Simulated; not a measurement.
**GaC+ (singlet): PBE, BLYP, r2SCAN, B97M-V, PBE0, B3LYP, wB97M-V, B2PLYP over vertical gaps between states, def2-QZVPP**

Aim: run GaC+ (singlet) with these functionals over vertical gaps between states, and hold them against the top wave-function level at the same points.

The runs use an electronic-structure code, Gaussian basis; def2-QZVPP, all electrons in the functionals, frozen cores in the correlation of double hybrids and RPA.

The runs, in order: PBE, BLYP, r2SCAN, B97M-V, PBE0, B3LYP, wB97M-V, B2PLYP, at charge 1, singlet; charge 1, triplet.

4 further runs of the same task are left out: 4 set aside as unsound or not needed.

## Step 1: The system

The geometry is a PBE0/def2-TZVP stationary point (not a proven minimum). No spin-orbit coupling is included. The filled d shell of Ga may be among the frozen orbitals whatever the setting's name suggests; the logs give the count.

2 atoms, charge 1, spin multiplicity 1.

Atoms are counted from 1 here; the program's logs count them from 0.

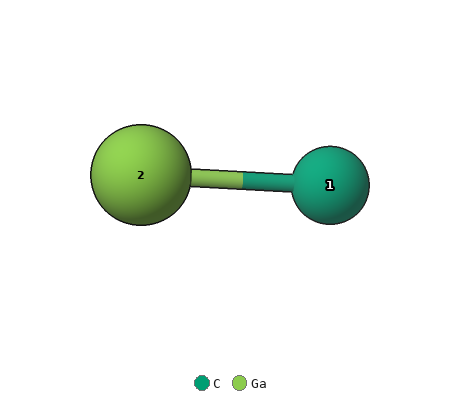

The geometry (carbon teal, gallium green); atoms are numbered from 1 in the order of the file.

No dispersion term is added; B97M-V, wB97M-V hold VV10 nonlocal correlation. B3LYP takes the VWN-RPA correlation.

The geometry shown and the zero of energy belong to the point charge 1, singlet. The yardstick, RCCSD(T), and other wave-function levels (R restricted, U unrestricted, valence and pair active spaces) come from earlier runs.

## Step 2: PBE, charge 1, singlet

File in.yaml:

```yaml
crystal:
  periodic: [false, false, false]
  atoms:
    - {symbol: C, position_ang: [0.000000, 0.000000, 0.000000]}
    - {symbol: Ga, position_ang: [0.000000, 0.000000, 2.032800]}
basis:
  gaussian: {orbitals: "def2-QZVPP.json"}
total_charge: 1
magnetization: {spin_polarized: true, initial_magnetization: 0}
hamiltonian: {xc: {name: PBE}}
output: {orbitals: {seedname: orbitals}}
```

Command:

```sh
> dft run in.yaml --threads 1 --pin off --events-out ev --progress --plain --max-ram 2393MiB
```

The log of the run:

```text
Functional definition: PBE
  name "PBE"
  cite "Perdew, Burke & Ernzerhof, Phys. Rev. Lett. 77, 3865 (1996) doi:10.1103/PhysRevLett.77.3865"
  parent pbe
  parameter kappa = 0.804
  parameter beta = 0.06672455060314922
  exchange = pbe_x(kappa = kappa, mu = beta*pi^2/3)
  correlation = pbe_c(beta = beta)
676 factors; their error is unknown
mean field evaluation 1: about -53366.4090 eV, gradient 6.2e1 eV
mean field evaluation 2: about -53243.0351 eV, gradient 1.1e2 eV
mean field evaluation 4: about -53376.9392 eV, gradient 4.4e1 eV
mean field evaluation 8: about -53390.6419 eV, gradient 1.8e1 eV
mean field evaluation 16: about -53391.8774 eV, gradient 1.4e0 eV
mean field evaluation 32: about -53392.8895 eV, gradient 3.6e-6 eV
mean field evaluation 64: about -53392.7279 eV, gradient 5.4e0 eV
mean field evaluation 96: about -53391.9981 eV, gradient 8.8e0 eV
mean field evaluation 128: about -53392.8895 eV, gradient 2.8e-6 eV
mean field evaluation 160: about -53392.8739 eV, gradient 1.0e0 eV
mean field -53392.88950820 eV, -1962.1524984258 hartree, gradient 5.5e-6 eV, S^2 1.004979; 15 other end points of the search recorded, 0 dependent functions left out
reference -53392.88954895 eV, -1962.1524999234 hartree; 18, 18 occupied and 128, 128 virtual orbitals, 676 factors
Total energy: -53392.88954895 eV, -1962.1524999234 hartree
```

Wall time 32 s (1 thread of Arm Neoverse V2, shared host); peak memory 0.28 GiB.

From the report: ⟨S²⟩ of the determinant 1.005 (pure singlet: 0.00). The determinant is far from a pure spin state, so its energy mixes those of several spin states (harmless only where they are near-degenerate, as at dissociation).

## Step 3: PBE, charge 1, triplet

Edit in.yaml of step 2 so:

```diff
@@ -8,3 +8,3 @@
 total_charge: 1
-magnetization: {spin_polarized: true, initial_magnetization: 0}
+magnetization: {spin_polarized: true, initial_magnetization: 2}
 hamiltonian: {xc: {name: PBE}}
```

The command is unchanged.

The log of the run:

```text
Functional definition: PBE
  name "PBE"
  cite "Perdew, Burke & Ernzerhof, Phys. Rev. Lett. 77, 3865 (1996) doi:10.1103/PhysRevLett.77.3865"
  parent pbe
  parameter kappa = 0.804
  parameter beta = 0.06672455060314922
  exchange = pbe_x(kappa = kappa, mu = beta*pi^2/3)
  correlation = pbe_c(beta = beta)
676 factors; their error is unknown
mean field evaluation 1: about -53368.6257 eV, gradient 6.1e1 eV
mean field evaluation 2: about -53262.6054 eV, gradient 1.1e2 eV
mean field evaluation 4: about -53385.6628 eV, gradient 3.2e1 eV
mean field evaluation 8: about -53393.2561 eV, gradient 3.9e-1 eV
mean field evaluation 16: about -53393.2520 eV, gradient 1.0e-3 eV
mean field evaluation 32: about -53392.7760 eV, gradient 1.0e0 eV
mean field -53393.25197385 eV, -1962.1658187931 hartree, gradient 5.1e-6 eV, S^2 2.044279; 4 other end points of the search recorded, 0 dependent functions left out
reference -53393.25201612 eV, -1962.1658203464 hartree; 19, 17 occupied and 127, 129 virtual orbitals, 676 factors
Total energy: -53393.25201612 eV, -1962.1658203464 hartree
```

Run time: 7.5 s. Hardware: 1 thread of Arm Neoverse V2, shared host.

From the report: ⟨S²⟩ of the determinant 2.044 (pure triplet: 2.00).

From charge 1, singlet: -35.0 kJ/mol.

## Step 4: BLYP, charge 1, singlet

Edit in.yaml of step 3 so:

```diff
@@ -8,4 +8,3 @@
 total_charge: 1
-magnetization: {spin_polarized: true, initial_magnetization: 2}
-hamiltonian: {xc: {name: PBE}}
-output: {orbitals: {seedname: orbitals}}
+magnetization: {spin_polarized: true, initial_magnetization: 0}
+hamiltonian: {xc: {name: BLYP}}
```

Same command.

The log of the run (excerpt; [...] marks lines left out):

```text
Functional definition: BLYP
  name "BLYP"
  cite "Becke, Phys. Rev. A 38, 3098 (1988) doi:10.1103/PhysRevA.38.3098"
  cite "Lee, Yang & Parr, Phys. Rev. B 37, 785 (1988) doi:10.1103/PhysRevB.37.785"
[...]
676 factors; their error is unknown
[...]
mean field -53404.32248626 eV, -1962.5726526201 hartree, gradient 5.4e-6 eV, S^2 1.004099; 12 other end points of the search recorded, 0 dependent functions left out
reference -53404.32275517 eV, -1962.5726625024 hartree; 18, 18 occupied and 128, 128 virtual orbitals, 676 factors
Total energy: -53404.32275517 eV, -1962.5726625024 hartree
```

It took 36 s on 1 thread of Arm Neoverse V2, shared host; peak memory 0.27 GiB.

From the report: ⟨S²⟩ of the determinant 1.004 (pure singlet: 0.00). The determinant is far from a pure spin state, so its energy mixes those of several spin states (harmless only where they are near-degenerate, as at dissociation).

## Step 5: BLYP, charge 1, triplet

Edit in.yaml of step 4 so:

```diff
@@ -8,3 +8,3 @@
 total_charge: 1
-magnetization: {spin_polarized: true, initial_magnetization: 0}
+magnetization: {spin_polarized: true, initial_magnetization: 2}
 hamiltonian: {xc: {name: BLYP}}
```

Same command.

The log of the run:

```text
Functional definition: BLYP
  name "BLYP"
  cite "Becke, Phys. Rev. A 38, 3098 (1988) doi:10.1103/PhysRevA.38.3098"
  cite "Lee, Yang & Parr, Phys. Rev. B 37, 785 (1988) doi:10.1103/PhysRevB.37.785"
  parameter beta = 0.0042
  parameter a = 0.04918
  parameter b = 0.132
  parameter c = 0.2533
  parameter d = 0.349
  exchange = b88_x(beta = beta)
  correlation = lyp_c(a = a, b = b, c = c, d = d)
676 factors; their error is unknown
mean field evaluation 1: about -53378.6162 eV, gradient 6.4e1 eV
mean field evaluation 2: about -53270.0362 eV, gradient 1.1e2 eV
mean field evaluation 4: about -53396.3755 eV, gradient 3.3e1 eV
mean field evaluation 8: about -53404.6324 eV, gradient 5.6e-1 eV
mean field evaluation 16: about -53404.6292 eV, gradient 1.5e-3 eV
mean field evaluation 32: about -53404.1866 eV, gradient 3.3e-6 eV
mean field -53404.62919750 eV, -1962.5839240502 hartree, gradient 1.1e-5 eV, S^2 2.025466; 4 other end points of the search recorded, 0 dependent functions left out
reference -53404.62946767 eV, -1962.5839339789 hartree; 19, 17 occupied and 127, 129 virtual orbitals, 676 factors
Total energy: -53404.62946767 eV, -1962.5839339789 hartree
```

It took 12 s on 1 thread of Arm Neoverse V2, shared host; peak memory 0.25 GiB.

From the report: ⟨S²⟩ of the determinant 2.025 (pure triplet: 2.00).

From charge 1, singlet: -29.6 kJ/mol.

## Step 6: r2SCAN, charge 1, singlet

Edit in.yaml of step 5 so:

```diff
@@ -8,3 +8,3 @@
 total_charge: 1
-magnetization: {spin_polarized: true, initial_magnetization: 2}
-hamiltonian: {xc: {name: BLYP}}
+magnetization: {spin_polarized: true, initial_magnetization: 0}
+hamiltonian: {xc: {name: r2SCAN}}
```

Same command.

The log of the run (excerpt; [...] marks lines left out):

```text
Functional definition: r2SCAN
  name "r2SCAN"
  cite "Furness, Kaplan, Ning, Perdew & Sun, J. Phys. Chem. Lett. 11, 8208 (2020) doi:10.1021/acs.jpclett.0c02405"
  cite "Furness, Kaplan, Ning, Perdew & Sun, J. Phys. Chem. Lett. 11, 9248 (2020) doi:10.1021/acs.jpclett.0c03077"
  parent r2scan
[...]
676 factors; their error is unknown
[...]
mean field -53400.97101106 eV, -1962.4494881783 hartree, gradient 2.6e-6 eV, S^2 1.010856; 13 other end points of the search recorded, 0 dependent functions left out
reference -53400.97102548 eV, -1962.4494887080 hartree; 18, 18 occupied and 128, 128 virtual orbitals, 676 factors
Total energy: -53400.97102548 eV, -1962.4494887080 hartree
```

It took 1.7 min on 1 thread of Arm Neoverse V2, shared host; peak memory 0.32 GiB.

From the report: ⟨S²⟩ of the determinant 1.011 (pure singlet: 0.00). The determinant is far from a pure spin state, so its energy mixes those of several spin states (harmless only where they are near-degenerate, as at dissociation).

## Step 7: r2SCAN, charge 1, triplet

Edit in.yaml of step 6 so:

```diff
@@ -8,3 +8,3 @@
 total_charge: 1
-magnetization: {spin_polarized: true, initial_magnetization: 0}
+magnetization: {spin_polarized: true, initial_magnetization: 2}
 hamiltonian: {xc: {name: r2SCAN}}
```

Same command.

The log of the run (excerpt; [...] marks lines left out):

```text
Functional definition: r2SCAN
  name "r2SCAN"
  cite "Furness, Kaplan, Ning, Perdew & Sun, J. Phys. Chem. Lett. 11, 8208 (2020) doi:10.1021/acs.jpclett.0c02405"
  cite "Furness, Kaplan, Ning, Perdew & Sun, J. Phys. Chem. Lett. 11, 9248 (2020) doi:10.1021/acs.jpclett.0c03077"
  parent r2scan
[...]
676 factors; their error is unknown
[...]
mean field -53401.42684092 eV, -1962.4662396166 hartree, gradient 2.2e-5 eV, S^2 2.166841; 6 other end points of the search recorded, 0 dependent functions left out
reference -53401.42685563 eV, -1962.4662401570 hartree; 19, 17 occupied and 127, 129 virtual orbitals, 676 factors
Total energy: -53401.42685563 eV, -1962.4662401570 hartree
```

Run time: 26 s. Hardware: 1 thread of Arm Neoverse V2, shared host; peak memory 0.28 GiB.

From the report: ⟨S²⟩ of the determinant 2.167 (pure triplet: 2.00).

From charge 1, singlet: -44.0 kJ/mol.

## Step 8: B97M-V, charge 1, singlet

Edit in.yaml of step 7 so:

```diff
@@ -8,3 +8,3 @@
 total_charge: 1
-magnetization: {spin_polarized: true, initial_magnetization: 2}
-hamiltonian: {xc: {name: r2SCAN}}
+magnetization: {spin_polarized: true, initial_magnetization: 0}
+hamiltonian: {xc: {name: B97M-V}}
```

The command is unchanged.

The log of the run (excerpt; [...] marks lines left out):

```text
Functional definition: B97M-V
  name "B97M-V"
  cite "Mardirossian & Head-Gordon, J. Chem. Phys. 142, 074111 (2015) doi:10.1063/1.4907719"
  cite "Becke, J. Chem. Phys. 107, 8554 (1997) doi:10.1063/1.475007"
  cite "Vydrov & Van Voorhis, J. Chem. Phys. 133, 244103 (2010) doi:10.1063/1.3521275"
  # Of w^i u^j: cxij and so on, Table III.
[...]
  gx(w, u) = cx00 + cx01*u + cx02*u^2 + (cx10 + cx11*u)*w
  gss(w, u) = css00 + css02*u^2 + css10*w + (css32*w^3 + css42*w^4)*u^2
  gos(w, u) = cos00 + cos01*u + cos03*u^3 + cos10*w + cos32*w^3*u^2
[...]
      + integral(e_c_pw_mod_opposite_spin*gos(b97_w_opposite, b97_u_opposite)) + vv10(b, c)
676 factors; their error is unknown
[...]
mean field -53391.78441710 eV, -1962.1118870771 hartree, gradient 4.4e-6 eV, S^2 1.004968; 11 other end points of the search recorded, 0 dependent functions left out
reference -53391.78447515 eV, -1962.1118892105 hartree; 18, 18 occupied and 128, 128 virtual orbitals, 676 factors
Total energy: -53391.78447515 eV, -1962.1118892105 hartree
```

Run time: 1.7 min. Hardware: 1 thread of Arm Neoverse V2, shared host; peak memory 0.37 GiB.

From the report: ⟨S²⟩ of the determinant 1.005 (pure singlet: 0.00). The determinant is far from a pure spin state, so its energy mixes those of several spin states (harmless only where they are near-degenerate, as at dissociation).

## Step 9: B97M-V, charge 1, triplet

Edit in.yaml of step 8 so:

```diff
@@ -8,3 +8,3 @@
 total_charge: 1
-magnetization: {spin_polarized: true, initial_magnetization: 0}
+magnetization: {spin_polarized: true, initial_magnetization: 2}
 hamiltonian: {xc: {name: B97M-V}}
```

Launched as before.

The log of the run (excerpt; [...] marks lines left out):

```text
Functional definition: B97M-V
  name "B97M-V"
  cite "Mardirossian & Head-Gordon, J. Chem. Phys. 142, 074111 (2015) doi:10.1063/1.4907719"
  cite "Becke, J. Chem. Phys. 107, 8554 (1997) doi:10.1063/1.475007"
  cite "Vydrov & Van Voorhis, J. Chem. Phys. 133, 244103 (2010) doi:10.1063/1.3521275"
  # Of w^i u^j: cxij and so on, Table III.
[...]
  gx(w, u) = cx00 + cx01*u + cx02*u^2 + (cx10 + cx11*u)*w
  gss(w, u) = css00 + css02*u^2 + css10*w + (css32*w^3 + css42*w^4)*u^2
  gos(w, u) = cos00 + cos01*u + cos03*u^3 + cos10*w + cos32*w^3*u^2
[...]
      + integral(e_c_pw_mod_opposite_spin*gos(b97_w_opposite, b97_u_opposite)) + vv10(b, c)
676 factors; their error is unknown
[...]
mean field -53392.39070797 eV, -1962.1341678558 hartree, gradient 8.7e-6 eV, S^2 2.071262; 4 other end points of the search recorded, 0 dependent functions left out
reference -53392.39076695 eV, -1962.1341700233 hartree; 19, 17 occupied and 127, 129 virtual orbitals, 676 factors
Total energy: -53392.39076695 eV, -1962.1341700233 hartree
```

Run time: 26 s. Hardware: 1 thread of Arm Neoverse V2, shared host; peak memory 0.31 GiB.

From the report: ⟨S²⟩ of the determinant 2.071 (pure triplet: 2.00).

From charge 1, singlet: -58.5 kJ/mol.

## Step 10: PBE0, charge 1, singlet

Edit in.yaml of step 9 so:

```diff
@@ -8,3 +8,4 @@
 total_charge: 1
-magnetization: {spin_polarized: true, initial_magnetization: 2}
-hamiltonian: {xc: {name: B97M-V}}
+magnetization: {spin_polarized: true, initial_magnetization: 0}
+hamiltonian: {xc: {name: PBE0}}
+output: {orbitals: {seedname: orbitals}}
```

Same command.

The log of the run (excerpt; [...] marks lines left out):

```text
Functional definition: PBE0
  name "PBE0"
  cite "Adamo & Barone, J. Chem. Phys. 110, 6158 (1999) doi:10.1063/1.478522"
  cite "Perdew, Burke & Ernzerhof, Phys. Rev. Lett. 77, 3865 (1996) doi:10.1103/PhysRevLett.77.3865"
  parent pbe
[...]
743 factors; their error is unknown
[...]
mean field -53393.71705387 eV, -1962.1829101683 hartree, gradient 5.4e-6 eV, S^2 1.006605; 8 other end points of the search recorded, 0 dependent functions left out
reference -53393.71708360 eV, -1962.1829112609 hartree; 18, 18 occupied and 128, 128 virtual orbitals, 743 factors
Total energy: -53393.71708360 eV, -1962.1829112609 hartree
```

It took 27 s on 1 thread of Arm Neoverse V2, shared host; peak memory 0.4 GiB.

From the report: ⟨S²⟩ of the determinant 1.007 (pure singlet: 0.00). The determinant is far from a pure spin state, so its energy mixes those of several spin states (harmless only where they are near-degenerate, as at dissociation).

## Step 11: PBE0, charge 1, triplet

Edit in.yaml of step 10 so:

```diff
@@ -8,3 +8,3 @@
 total_charge: 1
-magnetization: {spin_polarized: true, initial_magnetization: 0}
+magnetization: {spin_polarized: true, initial_magnetization: 2}
 hamiltonian: {xc: {name: PBE0}}
```

Same command.

The log of the run:

```text
Functional definition: PBE0
  name "PBE0"
  cite "Adamo & Barone, J. Chem. Phys. 110, 6158 (1999) doi:10.1063/1.478522"
  cite "Perdew, Burke & Ernzerhof, Phys. Rev. Lett. 77, 3865 (1996) doi:10.1103/PhysRevLett.77.3865"
  parent pbe
  parameter a = 0.25
  parameter kappa = 0.804
  parameter beta = 0.06672455060314922
  exchange = (1 - a)*pbe_x(kappa = kappa, mu = beta*pi^2/3) + a*exact_x
  correlation = pbe_c(beta = beta)
743 factors; their error is unknown
mean field evaluation 1: about -53378.1177 eV, gradient 4.9e1 eV
mean field evaluation 2: about -53314.8250 eV, gradient 9.1e1 eV
mean field evaluation 4: about -53393.7974 eV, gradient 6.2e0 eV
mean field evaluation 8: about -53393.9828 eV, gradient 3.0e-1 eV
mean field evaluation 16: about -53394.1489 eV, gradient 2.2e-3 eV
mean field evaluation 32: about -53393.8972 eV, gradient 2.8e0 eV
mean field -53394.14886889 eV, -1962.1987790778 hartree, gradient 4.6e-6 eV, S^2 2.124806; 3 other end points of the search recorded, 0 dependent functions left out
reference -53394.14889979 eV, -1962.1987802133 hartree; 19, 17 occupied and 127, 129 virtual orbitals, 743 factors
Total energy: -53394.14889979 eV, -1962.1987802133 hartree
```

Run time: 8.5 s. Hardware: 1 thread of Arm Neoverse V2, shared host; peak memory 0.27 GiB.

From the report: ⟨S²⟩ of the determinant 2.125 (pure triplet: 2.00).

From charge 1, singlet: -41.7 kJ/mol.

## Step 12: B3LYP, charge 1, singlet

Edit in.yaml of step 11 so:

```diff
@@ -8,4 +8,3 @@
 total_charge: 1
-magnetization: {spin_polarized: true, initial_magnetization: 2}
-hamiltonian: {xc: {name: PBE0}}
-output: {orbitals: {seedname: orbitals}}
+magnetization: {spin_polarized: true, initial_magnetization: 0}
+hamiltonian: {xc: {name: B3LYP}}
```

Same command.

The log of the run (excerpt; [...] marks lines left out):

```text
Functional definition: B3LYP
  name "B3LYP"
  cite "Stephens, Devlin, Chabalowski & Frisch, J. Phys. Chem. 98, 11623 (1994) doi:10.1021/j100096a001"
  cite "Becke, Phys. Rev. A 38, 3098 (1988) doi:10.1103/PhysRevA.38.3098"
  cite "Lee, Yang & Parr, Phys. Rev. B 37, 785 (1988) doi:10.1103/PhysRevB.37.785"
  cite "Vosko, Wilk & Nusair, Can. J. Phys. 58, 1200 (1980) doi:10.1139/p80-159"
[...]
738 factors; their error is unknown
[...]
mean field -53403.51146841 eV, -1962.5428482637 hartree, gradient 4.5e-6 eV, S^2 1.004929; 11 other end points of the search recorded, 0 dependent functions left out
reference -53403.51167042 eV, -1962.5428556875 hartree; 18, 18 occupied and 128, 128 virtual orbitals, 738 factors
Total energy: -53403.51167042 eV, -1962.5428556875 hartree
```

It took 51 s on 1 thread of Arm Neoverse V2, shared host; peak memory 0.38 GiB.

From the report: ⟨S²⟩ of the determinant 1.005 (pure singlet: 0.00). The determinant is far from a pure spin state, so its energy mixes those of several spin states (harmless only where they are near-degenerate, as at dissociation).

## Step 13: B3LYP, charge 1, triplet

Edit in.yaml of step 12 so:

```diff
@@ -8,3 +8,3 @@
 total_charge: 1
-magnetization: {spin_polarized: true, initial_magnetization: 0}
+magnetization: {spin_polarized: true, initial_magnetization: 2}
 hamiltonian: {xc: {name: B3LYP}}
```

Same command.

The log of the run (excerpt; [...] marks lines left out):

```text
Functional definition: B3LYP
  name "B3LYP"
  cite "Stephens, Devlin, Chabalowski & Frisch, J. Phys. Chem. 98, 11623 (1994) doi:10.1021/j100096a001"
  cite "Becke, Phys. Rev. A 38, 3098 (1988) doi:10.1103/PhysRevA.38.3098"
  cite "Lee, Yang & Parr, Phys. Rev. B 37, 785 (1988) doi:10.1103/PhysRevB.37.785"
  cite "Vosko, Wilk & Nusair, Can. J. Phys. 58, 1200 (1980) doi:10.1139/p80-159"
[...]
738 factors; their error is unknown
[...]
mean field -53403.87821617 eV, -1962.5563259953 hartree, gradient 8.3e-6 eV, S^2 2.051600; 1 other end points of the search recorded, 0 dependent functions left out
reference -53403.87841878 eV, -1962.5563334414 hartree; 19, 17 occupied and 127, 129 virtual orbitals, 738 factors
Total energy: -53403.87841878 eV, -1962.5563334414 hartree
```

Wall time 12 s (1 thread of Arm Neoverse V2, shared host); peak memory 0.38 GiB.

From the report: ⟨S²⟩ of the determinant 2.052 (pure triplet: 2.00).

From charge 1, singlet: -35.4 kJ/mol.

## Step 14: wB97M-V, charge 1, singlet

Edit in.yaml of step 13 so:

```diff
@@ -8,3 +8,4 @@
 total_charge: 1
-magnetization: {spin_polarized: true, initial_magnetization: 2}
-hamiltonian: {xc: {name: B3LYP}}
+magnetization: {spin_polarized: true, initial_magnetization: 0}
+hamiltonian: {xc: {name: wB97M-V}}
+output: {orbitals: {seedname: orbitals}}
```

Launched as before.

The log of the run (excerpt; [...] marks lines left out):

```text
Functional definition: wB97M-V
  name "wB97M-V"
  cite "Mardirossian & Head-Gordon, J. Chem. Phys. 144, 214110 (2016) doi:10.1063/1.4952647"
  cite "Becke, J. Chem. Phys. 107, 8554 (1997) doi:10.1063/1.475007"
  cite "Vydrov & Van Voorhis, J. Chem. Phys. 133, 244103 (2010) doi:10.1063/1.3521275"
  # Of w^i u^j: cxij and so on, Table III.
[...]
  gx(w, u) = 1 - cx + cx01*u + cx10*w
  gss(w, u) = css00 + css04*u^4 + css10*w + css20*w^2 + css43*w^4*u^3
  gos(w, u) = cos00 + cos10*w + (cos20 + cos21*u)*w^2 + (cos60 + cos61*u)*w^6
[...]
      + integral(e_c_pw_mod_opposite_spin*gos(b97_w_opposite, b97_u_opposite)) + vv10(b, c)
738 factors; their error is unknown
120 factors; integrals over basis functions are off by at most 1.3e-4 eV
[...]
mean field -53398.52283413 eV, -1962.3595193354 hartree, gradient 5.1e-6 eV, S^2 1.044080; 10 other end points of the search recorded, 0 dependent functions left out
reference -53398.52287718 eV, -1962.3595209176 hartree; 18, 18 occupied and 128, 128 virtual orbitals, 738 factors
Total energy: -53398.52287718 eV, -1962.3595209176 hartree
```

Run time: 1.8 min. Hardware: 1 thread of Arm Neoverse V2, shared host; peak memory 0.49 GiB.

From the report: ⟨S²⟩ of the determinant 1.044 (pure singlet: 0.00). The determinant is far from a pure spin state, so its energy mixes those of several spin states (harmless only where they are near-degenerate, as at dissociation).

[end of part 1 of 2]
